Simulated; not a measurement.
**Molecular dynamics of CH4Cl2Si (part 1 of 2)**

CH4Cl2Si, computed with RKS PBE-d3bjatm/def2-SVP.

The geometry comes from this level: PBE0-D4/def2-TZVP. Figures and captions count atoms from 1; the log counts them from 0 in places.

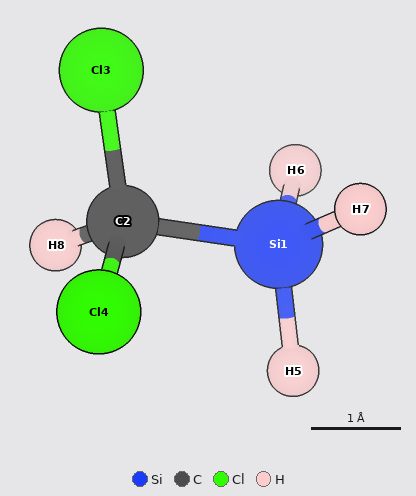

Figure 1. The input geometry (ball-and-stick view, seen at a tilt; atoms are numbered from 1 in the order of the input). Bond lengths as drawn: C–Cl 1.78 Å, C–H 1.09 Å, C–Si 1.90 Å and H–Si 1.48 Å.

Input
```yaml
crystal:
  periodic: [false, false, false]
  atoms:
    - {symbol: Si, position_ang: [-0.174671, 0.934865, -0.203946]}
    - {symbol: C, position_ang: [0.041503, -0.911605, 0.175333]}
    - {symbol: Cl, position_ang: [0.841060, -1.100497, 1.749869]}
    - {symbol: Cl, position_ang: [0.974783, -1.675777, -1.128236]}
    - {symbol: H, position_ang: [-0.877292, 1.063926, -1.504547]}
    - {symbol: H, position_ang: [-0.985738, 1.541428, 0.880546]}
    - {symbol: H, position_ang: [1.173201, 1.543220, -0.264468]}
    - {symbol: H, position_ang: [-0.900644, -1.452558, 0.239651]}
basis:
  gaussian: {orbitals: def2-SVP}
hamiltonian: {xc: {name: PBE}, dispersion: d3bjatm}
md: {timestep: 0.5 fs, n_steps: 50, ensemble: nve, temperature: 300, initial_velocities: maxwell_boltzmann, seed: 321}
```

Hardware: 2 threads of Intel Xeon, 15 GiB of memory available, shared host.

Launch command:
```bash
dft run in.yaml --threads 2 --pin off --events-out ev --progress --plain --max-ram 4352MiB
```

Output
```
Functional definition: PBE
  name "PBE"
  cite "Perdew, Burke & Ernzerhof, Phys. Rev. Lett. 77, 3865 (1996) doi:10.1103/PhysRevLett.77.3865"
  parent pbe
  parameter kappa = 0.804
  parameter beta = 0.06672455060314922
  exchange = pbe_x(kappa = kappa, mu = beta*pi^2/3)
  correlation = pbe_c(beta = beta)
976 factors; their error is unknown
mean field evaluation 1: about -33994.8308 eV, gradient 3.3e1 eV
mean field evaluation 2: about -33989.3726 eV, gradient 5.5e1 eV
mean field evaluation 4: about -33997.6553 eV, gradient 9.6e-1 eV
mean field evaluation 8: about -33997.5902 eV, gradient 3.1e-2 eV
mean field -33997.59022743 eV, -1249.3883964637 hartree, gradient 3.3e-5 eV, S^2 0.000000; 0 other end points of the search recorded, 0 dependent functions left out
the calculation of the forces begins
reference -33997.59025866 eV, -1249.3883976113 hartree; 29, 29 occupied and 59, 59 virtual orbitals, 976 factors
md step     0: t =     0.00 fs  T =   300.0 K  F+E_penalty+E_count = -33997.80630698 eV  E_kin = 0.232668 eV  conserved = -33997.57363899 eV  (24 SCF iters)
these checks for a lower state are left out or cut short: starts, cluster_reference, orbital_swaps, neighbouring_geometries, increment
976 factors; their error is unknown
mean field evaluation 16: about -33997.6547 eV, gradient 8.2e-1 eV
mean field -33997.58900959 eV, -1249.3883517090 hartree, gradient 1.3e-5 eV, S^2 0.000000; 0 other end points of the search recorded, 0 dependent functions left out
the calculation of the forces begins
reference -33997.58904081 eV, -1249.3883528563 hartree; 29, 29 occupied and 59, 59 virtual orbitals, 976 factors
md step     1: t =     0.50 fs  T =   298.5 K  F+E_penalty+E_count = -33997.80497429 eV  E_kin = 0.231497 eV  conserved = -33997.57347720 eV  (28 SCF iters)
[... from here on the SCF iterations and repeated set-up lines of each step are left out, up to the last step ...]
md step     2: t =     1.00 fs  T =   282.6 K  F+E_penalty+E_count = -33997.79233924 eV  E_kin = 0.219152 eV  conserved = -33997.57318701 eV  (28 SCF iters)
md step     3: t =     1.50 fs  T =   257.6 K  F+E_penalty+E_count = -33997.77269790 eV  E_kin = 0.199809 eV  conserved = -33997.57288889 eV  (28 SCF iters)
md step     4: t =     2.00 fs  T =   229.3 K  F+E_penalty+E_count = -33997.75051241 eV  E_kin = 0.177828 eV  conserved = -33997.57268418 eV  (27 SCF iters)
md step     5: t =     2.50 fs  T =   201.5 K  F+E_penalty+E_count = -33997.72889018 eV  E_kin = 0.156287 eV  conserved = -33997.57260342 eV  (28 SCF iters)
md step     6: t =     3.00 fs  T =   176.0 K  F+E_penalty+E_count = -33997.70910725 eV  E_kin = 0.136505 eV  conserved = -33997.57260266 eV  (28 SCF iters)
md step     7: t =     3.50 fs  T =   152.9 K  F+E_penalty+E_count = -33997.69121626 eV  E_kin = 0.118607 eV  conserved = -33997.57260919 eV  (28 SCF iters)
md step     8: t =     4.00 fs  T =   132.2 K  F+E_penalty+E_count = -33997.67511806 eV  E_kin = 0.102548 eV  conserved = -33997.57257031 eV  (27 SCF iters)
md step     9: t =     4.50 fs  T =   114.6 K  F+E_penalty+E_count = -33997.66136498 eV  E_kin = 0.088888 eV  conserved = -33997.57247744 eV  (27 SCF iters)
md step    10: t =     5.00 fs  T =   101.8 K  F+E_penalty+E_count = -33997.65131972 eV  E_kin = 0.078961 eV  conserved = -33997.57235898 eV  (29 SCF iters)
md step    11: t =     5.50 fs  T =    96.0 K  F+E_penalty+E_count = -33997.64674775 eV  E_kin = 0.074489 eV  conserved = -33997.57225897 eV  (29 SCF iters)
md step    12: t =     6.00 fs  T =    99.2 K  F+E_penalty+E_count = -33997.64915085 eV  E_kin = 0.076933 eV  conserved = -33997.57221800 eV  (28 SCF iters)
md step    13: t =     6.50 fs  T =   112.0 K  F+E_penalty+E_count = -33997.65913669 eV  E_kin = 0.086874 eV  conserved = -33997.57226228 eV  (28 SCF iters)
md step    14: t =     7.00 fs  T =   133.6 K  F+E_penalty+E_count = -33997.67600248 eV  E_kin = 0.103602 eV  conserved = -33997.57240035 eV  (29 SCF iters)
md step    15: t =     7.50 fs  T =   161.1 K  F+E_penalty+E_count = -33997.69760125 eV  E_kin = 0.124979 eV  conserved = -33997.57262240 eV  (28 SCF iters)
md step    16: t =     8.00 fs  T =   190.3 K  F+E_penalty+E_count = -33997.72050549 eV  E_kin = 0.147605 eV  conserved = -33997.57290021 eV  (29 SCF iters)
md step    17: t =     8.50 fs  T =   215.7 K  F+E_penalty+E_count = -33997.74046516 eV  E_kin = 0.167278 eV  conserved = -33997.57318729 eV  (27 SCF iters)
md step    18: t =     9.00 fs  T =   231.7 K  F+E_penalty+E_count = -33997.75314890 eV  E_kin = 0.179726 eV  conserved = -33997.57342278 eV  (29 SCF iters)
md step    19: t =     9.50 fs  T =   234.1 K  F+E_penalty+E_count = -33997.75511355 eV  E_kin = 0.181576 eV  conserved = -33997.57353787 eV  (28 SCF iters)
md step    20: t =    10.00 fs  T =   221.0 K  F+E_penalty+E_count = -33997.74487069 eV  E_kin = 0.171398 eV  conserved = -33997.57347268 eV  (29 SCF iters)
md step    21: t =    10.50 fs  T =   194.2 K  F+E_penalty+E_count = -33997.72378114 eV  E_kin = 0.150579 eV  conserved = -33997.57320175 eV  (28 SCF iters)
md step    22: t =    11.00 fs  T =   159.4 K  F+E_penalty+E_count = -33997.69638140 eV  E_kin = 0.123619 eV  conserved = -33997.57276213 eV  (29 SCF iters)
md step    23: t =    11.50 fs  T =   125.7 K  F+E_penalty+E_count = -33997.66973375 eV  E_kin = 0.097467 eV  conserved = -33997.57226635 eV  (27 SCF iters)
md step    24: t =    12.00 fs  T =   102.9 K  F+E_penalty+E_count = -33997.65164622 eV  E_kin = 0.079768 eV  conserved = -33997.57187799 eV  (28 SCF iters)
md step    25: t =    12.50 fs  T =    98.5 K  F+E_penalty+E_count = -33997.64816308 eV  E_kin = 0.076417 eV  conserved = -33997.57174629 eV  (29 SCF iters)
md step    26: t =    13.00 fs  T =   115.3 K  F+E_penalty+E_count = -33997.66131348 eV  E_kin = 0.089383 eV  conserved = -33997.57193013 eV  (29 SCF iters)
md step    27: t =    13.50 fs  T =   149.4 K  F+E_penalty+E_count = -33997.68823332 eV  E_kin = 0.115870 eV  conserved = -33997.57236357 eV  (29 SCF iters)
md step    28: t =    14.00 fs  T =   192.5 K  F+E_penalty+E_count = -33997.72215871 eV  E_kin = 0.149268 eV  conserved = -33997.57289062 eV  (28 SCF iters)
md step    29: t =    14.50 fs  T =   233.9 K  F+E_penalty+E_count = -33997.75478440 eV  E_kin = 0.181441 eV  conserved = -33997.57334313 eV  (28 SCF iters)
md step    30: t =    15.00 fs  T =   264.6 K  F+E_penalty+E_count = -33997.77884149 eV  E_kin = 0.205232 eV  conserved = -33997.57360908 eV  (29 SCF iters)
md step    31: t =    15.50 fs  T =   278.8 K  F+E_penalty+E_count = -33997.78987015 eV  E_kin = 0.216214 eV  conserved = -33997.57365626 eV  (29 SCF iters)
md step    32: t =    16.00 fs  T =   275.0 K  F+E_penalty+E_count = -33997.78679225 eV  E_kin = 0.213275 eV  conserved = -33997.57351740 eV  (28 SCF iters)
md step    33: t =    16.50 fs  T =   255.6 K  F+E_penalty+E_count = -33997.77147714 eV  E_kin = 0.198218 eV  conserved = -33997.57325914 eV  (28 SCF iters)
md step    34: t =    17.00 fs  T =   225.4 K  F+E_penalty+E_count = -33997.74775492 eV  E_kin = 0.174804 eV  conserved = -33997.57295126 eV  (29 SCF iters)
md step    35: t =    17.50 fs  T =   190.4 K  F+E_penalty+E_count = -33997.72030998 eV  E_kin = 0.147655 eV  conserved = -33997.57265536 eV  (29 SCF iters)
md step    36: t =    18.00 fs  T =   156.4 K  F+E_penalty+E_count = -33997.69370282 eV  E_kin = 0.121285 eV  conserved = -33997.57241790 eV  (26 SCF iters)
md step    37: t =    18.50 fs  T =   128.1 K  F+E_penalty+E_count = -33997.67163599 eV  E_kin = 0.099371 eV  conserved = -33997.57226510 eV  (29 SCF iters)
md step    38: t =    19.00 fs  T =   108.7 K  F+E_penalty+E_count = -33997.65650059 eV  E_kin = 0.084291 eV  conserved = -33997.57220909 eV  (29 SCF iters)
md step    39: t =    19.50 fs  T =    99.2 K  F+E_penalty+E_count = -33997.64918201 eV  E_kin = 0.076937 eV  conserved = -33997.57224534 eV  (28 SCF iters)
md step    40: t =    20.00 fs  T =    99.0 K  F+E_penalty+E_count = -33997.64913766 eV  E_kin = 0.076785 eV  conserved = -33997.57235224 eV  (28 SCF iters)
md step    41: t =    20.50 fs  T =   106.1 K  F+E_penalty+E_count = -33997.65475023 eV  E_kin = 0.082258 eV  conserved = -33997.57249182 eV  (28 SCF iters)
md step    42: t =    21.00 fs  T =   117.7 K  F+E_penalty+E_count = -33997.66393396 eV  E_kin = 0.091318 eV  conserved = -33997.57261596 eV  (27 SCF iters)
md step    43: t =    21.50 fs  T =   131.8 K  F+E_penalty+E_count = -33997.67488005 eV  E_kin = 0.102198 eV  conserved = -33997.57268245 eV  (27 SCF iters)
md step    44: t =    22.00 fs  T =   147.0 K  F+E_penalty+E_count = -33997.68668396 eV  E_kin = 0.114005 eV  conserved = -33997.57267895 eV  (28 SCF iters)
md step    45: t =    22.50 fs  T =   163.6 K  F+E_penalty+E_count = -33997.69949699 eV  E_kin = 0.126855 eV  conserved = -33997.57264169 eV  (28 SCF iters)
md step    46: t =    23.00 fs  T =   182.2 K  F+E_penalty+E_count = -33997.71394867 eV  E_kin = 0.141302 eV  conserved = -33997.57264683 eV  (28 SCF iters)
md step    47: t =    23.50 fs  T =   202.7 K  F+E_penalty+E_count = -33997.72999924 eV  E_kin = 0.157234 eV  conserved = -33997.57276474 eV  (28 SCF iters)
md step    48: t =    24.00 fs  T =   222.9 K  F+E_penalty+E_count = -33997.74590530 eV  E_kin = 0.172903 eV  conserved = -33997.57300224 eV  (28 SCF iters)
md step    49: t =    24.50 fs  T =   238.4 K  F+E_penalty+E_count = -33997.75813907 eV  E_kin = 0.184858 eV  conserved = -33997.57328155 eV  (29 SCF iters)
these checks for a lower state are left out or cut short: starts, cluster_reference, orbital_swaps, neighbouring_geometries, increment
976 factors; their error is unknown
mean field -33997.54857958 eV, -1249.3868659335 hartree, gradient 1.3e-5 eV, S^2 0.000000; 0 other end points of the search recorded, 0 dependent functions left out
the calculation of the forces begins
reference -33997.54861087 eV, -1249.3868670835 hartree; 29, 29 occupied and 59, 59 virtual orbitals, 976 factors
976 factors; their error is unknown
mean field evaluation 416: about -33997.5486 eV, gradient 7.2e-5 eV
mean field -33997.54857958 eV, -1249.3868659335 hartree, gradient 1.3e-5 eV, S^2 0.000000; 1 other end points of the search recorded, 0 dependent functions left out
the calculation of the forces begins
reference -33997.54861087 eV, -1249.3868670835 hartree; 29, 29 occupied and 59, 59 virtual orbitals, 976 factors
md step    50: t =    25.00 fs  T =   243.8 K  F+E_penalty+E_count = -33997.76257444 eV  E_kin = 0.189099 eV  conserved = -33997.57347496 eV  (24 SCF iters)
```

Cost: the run behind this (8 atoms in its input) took 41 s of wall time on 2 threads of Intel Xeon 6975P-C. The machine was shared, and the program was a development build.
